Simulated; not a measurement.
# How well the gap of GeSe (Pnma) can be computed, part 3 of 3

The study climbs from cheap functionals to G0W0 on GeSe (Pnma) and then asks what each convergence step is worth.

Density functionals, hybrids, G0W0, plane waves, PAW. Known limits of the many-body steps: not at the basis limit; no spin-orbit coupling; coarse k mesh.

So far. Step 11 (G0W0, 2×4×4 mesh, 1073 empty bands, screening to 190 eV): Against the run with 2×4×4 mesh, 498 empty bands, screening to 114 eV, the gap moves by +0.07 eV. Step 12 (G0W0@HSE06, 2×4×4 mesh, 1073 empty bands, screening to …): Against the run with 2×4×4 mesh, 1073 empty bands, screening to 190 eV on PBE, the gap moves by +0.20 eV, while the start moved by +0.51 eV.

The database entry behind the starting cell differs from later determinations by our own check (about 0.3 % short), so it need not match the best structure at ambient conditions.

In doubt: masses and optical values from hybrid runs of this build are listed as unsure (step 12), which bears on the screening that GW takes from such a start; the program warns that the response may not be converged on this k-mesh (step 8), which bears on dielectric and field responses.

### 13. G0W0@PBE, 2×4×4 mesh, 1073 empty bands, screening to 190 eV, plasmon pole

A plasmon pole stands in for the full frequency dependence of the screening; this run shows what that costs in accuracy.

This step: G0W0 on PBE, plane waves, PAW.

input.yaml

```yaml
crystal:
  lattice:
    - [10.79, 0.0, 0.0]
    - [0.0, 3.82, 0.0]
    - [0.0, 0.0, 4.38]
  atoms:
    - { symbol: Ge, position: [0.121, 0.75, 0.894] }
    - { symbol: Ge, position: [0.621, 0.75, 0.606] }
    - { symbol: Ge, position: [0.379, 0.25, 0.394] }
    - { symbol: Ge, position: [0.879, 0.25, 0.106] }
    - { symbol: Se, position: [0.852, 0.75, 0.497] }
    - { symbol: Se, position: [0.352, 0.75, 0.003] }
    - { symbol: Se, position: [0.648, 0.25, 0.997] }
    - { symbol: Se, position: [0.148, 0.25, 0.503] }
kpoints:
  mp_grid: { grid: [2, 4, 4] }
hamiltonian:
  xc: pbe
scf:
  occupations: { method: fixed }
gw:
  n_empty_bands: 1073
  ecut_chi: 190.0
  qp_bands: [v2, c2]
  qp_kpoints: band_edges
  screening: { model: godby_needs }
```

Started as:

```bash
> dft run input.yaml --threads 3 --pin off --max-ram 92160MiB --backend cuda --events-out ev --progress --plain --runs-dir out --devices 1 --max-vram 13GiB  # rebuilt from the run's record
```

Numbers of over 12 decimals in the logs are rounded to 6 here.

The log of the run:

```text
GPUs: using 1 of 1 available (devices: 1).
[...]
GPU FFT provider: cuFFT
GPU libraries: cuBLAS 13.8.2, cuFFT 12.4.0, cuSOLVER 12.3.4
Crystal: 8 atoms, lattice volume = 180.534 Å³
Basis set: ecut = 420 eV, 3547 PW (Γ)
Bands: 72, of which v1, the nominal top of the filled ones, is band 60 counted from 1 (59 counted from 0)
Symmetry: 8 space group operations
[...]
k-points: 18 of 32
[...]
1    62     10.4118    -9.4416    -3.8047   -13.1510  0.7953    10.3165    10.3165  root
[...]
15    59      7.2763   -15.5597     1.1618   -13.7629  0.7823     6.6383     6.6413  root
    15    60      7.2763   -15.5597     1.1618   -13.7629  0.7823     6.6383     6.6413  root
    15    61     10.3731    -9.3487    -3.7734   -12.9991  0.7945    10.2502    10.2501  root
    15    62     10.3731    -9.3487    -3.7734   -12.9991  0.7945    10.2502    10.2501  root
[key lines of the parts left out:]
SCF converged after 6 iterations
Free energy (F): -39057.959961 eV
Fermi energy:    8.793721 eV
```

Wall time 4.3 min (1 × NVIDIA H100 80GB HBM3 (shared by 6 runs) with 3 threads of AMD EPYC 7R13 (Zen 3), shared host); peak memory 6.4 GiB; 9.6 min of CPU time.

Numbers from this step:

* bands summed: 1133
* plasmon-pole fit frequency: 30.27 eV
* RPA ε∞ on this mesh (eigenvalues): 13.15, 14.09, 21.59
* plane waves in the screening matrix: 1077
* G0W0 gap on the mesh: 1.126 eV
* k of the valence top: 0, 0, 0
* k of the conduction bottom: 0, 0, 0
* starting gap on the mesh: 0.7349 eV
* least direct G0W0 gap on the computed points: 1.126 eV

Against the run with 2×4×4 mesh, 1073 empty bands, screening to 190 eV, the gap moves by −0.04 eV.

### 14. G0W0@PBE, 2×4×4 mesh, 1591 empty bands, screening to 247 eV, hard PAW files

Other atomic data (hard PAW) test the pseudisation: the cutoff goes from 420 to 820 eV, with the same valence electrons. Bands and screening cutoff change too, so the step is no clean test of the files.

input.yaml, as its differences from that of step 13:

```diff
@@ -18,2 +18,3 @@
   xc: pbe
+  pseudopotentials: { kind: paw, source: dft }
 scf:
@@ -21,6 +22,6 @@
 gw:
-  n_empty_bands: 1073
-  ecut_chi: 190.0
+  n_empty_bands: 1591
+  ecut_chi: 247.0
   qp_bands: [v2, c2]
   qp_kpoints: band_edges
-  screening: { model: godby_needs }
+  screening: { model: contour_deformation }
```

The log of the run:

```text
GPUs: using 1 of 1 available (devices: 1).
[...]
GPU FFT provider: cuFFT
GPU libraries: cuBLAS 13.8.2, cuFFT 12.4.0, cuSOLVER 12.3.4
Crystal: 8 atoms, lattice volume = 180.534 Å³
Basis set: ecut = 820 eV, 9615 PW (Γ)
Bands: 72, of which v1, the nominal top of the filled ones, is band 60 counted from 1 (59 counted from 0)
Symmetry: 8 space group operations
[...]
k-points: 18 of 32
[...]
1    62     11.5176    -9.4483    -3.8472   -13.1555  0.7702    11.3778    11.3775  root
[...]
15    59      8.3813   -15.5609     1.1687   -13.7635  0.7419     7.7420     7.7527  root
    15    60      8.3813   -15.5609     1.1687   -13.7635  0.7419     7.7420     7.7527  root
    15    61     11.4786    -9.3584    -3.8078   -13.0067  0.7679    11.3193    11.3190  root
    15    62     11.4786    -9.3584    -3.8078   -13.0067  0.7679    11.3193    11.3190  root
[key lines of the parts left out:]
SCF converged after 8 iterations
Free energy (F): -39075.039463 eV
Fermi energy:    9.898639 eV
```

Elapsed: 5.8 min, on 1 × NVIDIA H100 80GB HBM3 (shared by 6 runs) with 3 threads; peak memory 14 GiB.

Numbers from this step:

```yaml
bands_summed: 1651
rpa_eps_infinity_on_this_mesh_eigenvalues: 13.16, 14.10, 21.60
plane_waves_in_the_screening_matrix: 1589
g0w0_gap_on_the_mesh: 1.191 eV
k_of_the_valence_top: 0, 0, 0
k_of_the_conduction_bottom: 0, 0, 0
starting_gap_on_the_mesh: 0.7348 eV
least_direct_g0w0_gap_on_the_computed_points: 1.191 eV
```

Against the run with 2×4×4 mesh, 1073 empty bands, screening to 190 eV, the gap moves by +0.02 eV.

### 15. G0W0@PBEsol, 2×4×4 mesh, 1073 empty bands, screening to 190 eV

This step: G0W0 on PBEsol, plane waves, PAW.

input.yaml, as its differences from that of step 14:

```diff
@@ -17,4 +17,3 @@
 hamiltonian:
-  xc: pbe
-  pseudopotentials: { kind: paw, source: dft }
+  xc: pbesol
 scf:
@@ -22,4 +21,4 @@
 gw:
-  n_empty_bands: 1591
-  ecut_chi: 247.0
+  n_empty_bands: 1073
+  ecut_chi: 190.0
   qp_bands: [v2, c2]
```

The log of the run:

```text
GPUs: using 1 of 1 available (devices: 1).
[...]
GPU FFT provider: cuFFT
GPU libraries: cuBLAS 13.8.2, cuFFT 12.4.0, cuSOLVER 12.3.4
Crystal: 8 atoms, lattice volume = 180.534 Å³
Basis set: ecut = 420 eV, 3547 PW (Γ)
Bands: 72, of which v1, the nominal top of the filled ones, is band 60 counted from 1 (59 counted from 0)
Symmetry: 8 space group operations
[...]
k-points: 18 of 32
[...]
1    62     10.2209    -9.4739    -3.8045   -13.3098  0.7693    10.2524    10.2524  root
[...]
15    59      7.1311   -15.5132     1.1656   -13.8607  0.7407     6.6381     6.6443  root
    15    60      7.1311   -15.5132     1.1656   -13.8607  0.7407     6.6381     6.6443  root
    15    61     10.1868    -9.3735    -3.7810   -13.1591  0.7669    10.1915    10.1915  root
    15    62     10.1868    -9.3735    -3.7810   -13.1591  0.7669    10.1915    10.1915  root
[key lines of the parts left out:]
SCF converged after 7 iterations
Free energy (F): -38712.670937 eV
Fermi energy:    8.662057 eV
```

Elapsed: 4 min, on 1 × NVIDIA H100 80GB HBM3 (shared by 6 runs) with 3 threads; peak memory 5.8 GiB; 8.8 min of CPU time.

This step gave:

| Property | Result |
| --- | --- |
| bands summed | 1133 |
| RPA ε∞ on this mesh (eigenvalues) | 13.57, 14.55, 23.25 |
| plane waves in the screening matrix | 1077 |
| G0W0 gap on the mesh | 1.155 eV |
| k of the valence top | 0, 0, 0 |
| k of the conduction bottom | 0, 0, 0 |
| starting gap on the mesh | 0.6815 eV |
| least direct G0W0 gap on the computed points | 1.155 eV |

Against the run with 2×4×4 mesh, 1073 empty bands, screening to 190 eV on HSE06, the gap moves by −0.21 eV, while the start moved by −0.56 eV.

### 16. The ladder

Times are wall times on 1 × NVIDIA H100 80GB HBM3 (shared by 6 runs) with 3 threads of AMD EPYC 7R13 (Zen 3), shared host, good to a factor of about two. G0W0 rows are gaps on the mesh, lowered by the amount that the mesh misses the start's edges, a rough step that assumes the same correction there.

```
                                    level  gap (eV)  least direct gap (eV)     time
                                      PBE      0.64                   0.73    4.3 s
                                      LDA      0.58                   0.68    9.2 s
                                   PBEsol      0.58                   0.68    9.7 s
                                  PBE+SOC      0.61                   0.71     12 s
                                    HSE06      1.13                   1.24     39 s
                                     PBE0      1.71                   1.90     47 s
               G0W0@PBE (176 empty bands)      0.87                      -     26 s
               G0W0@PBE (498 empty bands)      1.00                      -     43 s
              G0W0@PBE (1073 empty bands)      1.07                      -  2.6 min
            G0W0@HSE06 (1073 empty bands)      1.25                      -  7.8 min
G0W0@PBE (1073 empty bands, plasmon pole)      1.03                      -  4.3 min
    G0W0@PBE (1591 empty bands, hard PAW)      1.09                      -  5.8 min
           G0W0@PBEsol (1073 empty bands)      1.05                      -    4 min
```

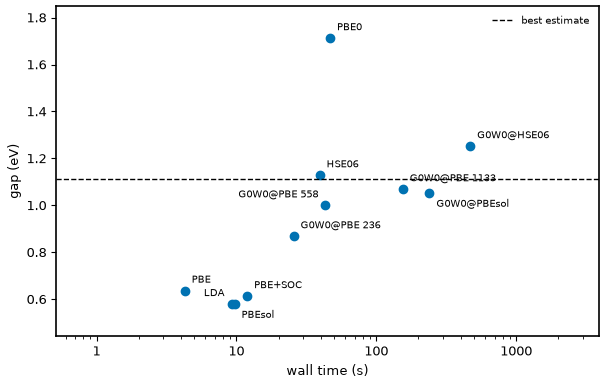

Result against wall time.

### 17. Adding up the best estimate

```csv
term,eV,running total (eV)
"G0W0 on the mesh, top rung",1.167,1.167
"to the limit, by a line in one over the bands through the two top rungs",+0.067,1.234
band edges off the mesh,−0.099,1.135
"spin-orbit change, from PBE",−0.024,1.111
```

Changes that are not added in, each against a run with equal bands and cutoff:

| change | eV |
| --- | --- |
| start HSE06 | +0.20 |
| plasmon pole in place of full frequency | −0.04 |
| start PBEsol | −0.01 |

### 18. Outcome

```
PBE gap                                        : 0.64 eV, indirect
HSE06                                          : 1.13 eV
PBE0                                           : 1.71 eV
G0W0, top rung on the mesh                     : 1.17 eV
best estimate, G0W0@PBE with spin-orbit change : 1.11 eV
GW settings of the top rung                    : 2×4×4 mesh, 1073 empty bands, screening to 190 eV
known limits                                   : one-shot GW, static lattice; one k mesh, untested; coarse k mesh
```

What this shows: The best estimate for G0W0@PBE is 1.11 eV, indirect by PBE+SOC, against 0.61 eV at the start (both with spin-orbit coupling). The pair of rungs below gives a limit −0.04 eV away. The term for edges off the mesh assumes that the correction there equals that on the mesh, which is rough. On hard PAW files with 1651 bands the gap on the mesh is 1.19 eV, against a limit of 1.23 eV on default PAW files; that run is itself short of its own limit, so the pair doesn't isolate the files. Of the changes left open the largest, +0.20 eV, comes from starting at HSE06. Among the functionals HSE06 comes nearest: −0.01 eV from the estimate without its spin-orbit term (1.13 eV). The RPA ε∞ on the GW mesh averages 16.3 against 17.3 from perturbation theory, which takes a denser mesh of its own and holds the xc response as well. All runs took 30 min, 87 % of it in G0W0. The 2×4×4 mesh is coarse for this cell (its supercell is 15 Å along the shortest edge). The RPA ε∞ on it, from the PBE start, is 13.15, 14.09 and 21.59; such meshes misread the long-range screening, most where the gap is narrow.

[Paths, hosts, dates, memory and timing lines, banners, echoed tables and standing remarks are left out of the program output.]

[Logs are printed without paths, hosts, clocks, repeated set-up lines and the standing remarks that a program may print on its own settings, such as how far it seeks lower states.]

[Runs of the session that timed out or met a known fault of the program may be left out.]

[Cells called generated may have been cut or substituted from an entry of the Crystallography Open Database or the Materials Project.]

[Hosts, paths, dates, database ids (printed as entryN), source tags and the programs' standing remarks are cut or masked in the printed files.]
